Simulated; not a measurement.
**H₂S (triplet): trial inputs and their diagnosis at distance H1–H2 along a hydrogen transfer = 1.258 Å**

1 input is run for H₂S (triplet) as typed; the log has to tell whether the result can be used and what must change.

The runs use an electronic-structure code, Gaussian basis; the settings change from run to run.

7 further runs of the same task are left out: 6 that didn't finish, 1 set aside as unsound or not needed.

## 1. The system

The geometry derives from fragments relaxed apart (PBE0/def2-TZVP) and kept rigid, so it is no stationary point. A hydrogen atom is moved between rigid fragments.

3 atoms, charge 0, spin multiplicity 3.

Atoms are counted from 1 here; the program's logs count them from 0.

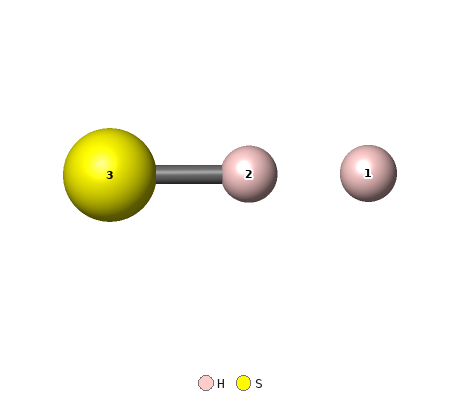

The geometry (hydrogen pink, sulfur yellow); atoms are numbered from 1 in the order of the file.

As a file:

```
H     0.0000    0.0000   -1.3270
H     0.0000    0.0000   -0.0690
S     0.0000    0.0000    1.3960
```

## 2. Try 1

File in.yaml:

```yaml
crystal:
  periodic: [false, false, false]
  atoms:
    - {symbol: H, position_ang: [0.000000, 0.000000, -1.327000]}
    - {symbol: H, position_ang: [0.000000, 0.000000, -0.069000]}
    - {symbol: S, position_ang: [0.000000, 0.000000, 1.396000]}
basis:
  gaussian: {orbitals: aug-cc-pVDZ}
magnetization: {spin_polarized: false, initial_magnetization: 2}
correlation: {active_space: {ras: {orbitals: [3, 2, 35], electrons: 28, max_holes: 2, max_particles: 2}, fixed_orbitals: true}}
output: {forces: true}
```

The run is started by

```bash
> dft run in.yaml --threads 1 --pin off --events-out ev --progress --plain --max-ram 2393MiB
```

The log of the run:

```text
Functional definition: HF
  name "HF"
  cite "Fock, Z. Phys. 61, 126 (1930) doi:10.1007/BF01340294"
  parent pbe
  exchange = exact_x
  correlation = 0
450 factors; integrals over basis functions are off by at most 1.4e-3 eV
mean field evaluation 1: about -10844.9017 eV, gradient 6.8e0 eV
mean field evaluation 2: about -10844.9019 eV, gradient 6.8e0 eV
mean field evaluation 4: about -10845.5368 eV, gradient 1.5e0 eV
mean field evaluation 8: about -10845.6005 eV, gradient 1.4e-4 eV
mean field evaluation 16: about -10843.5931 eV, gradient 7.6e-3 eV
mean field evaluation 32: about -10845.5733 eV, gradient 1.4e0 eV
mean field -10845.60054769 eV, -398.5684687157 hartree, gradient 2.2e-6 eV, S^2 2.000000; 5 other end points of the search recorded, 0 dependent functions left out
reference -10845.60054769 eV, -398.5684687157 hartree; 10, 8 occupied and 35, 37 virtual orbitals, 450 factors
Error: 28 electrons in 40 orbitals form no window around the highest filled level of the reference
```

It took 0.42 s on 1 thread of Arm Neoverse V1, shared host.

Diagnosis: The run stopped with an error. The electron count of the restricted space is wrong. Cure: count the correlated electrons again.

## 3. How the runs ended

```
try             level                ended                                                cause    time
  1  CISD/aug-cc-pVDZ  stopped by an error  the electron count of the restricted space is wrong  0.42 s
```

1 stopped by an error.
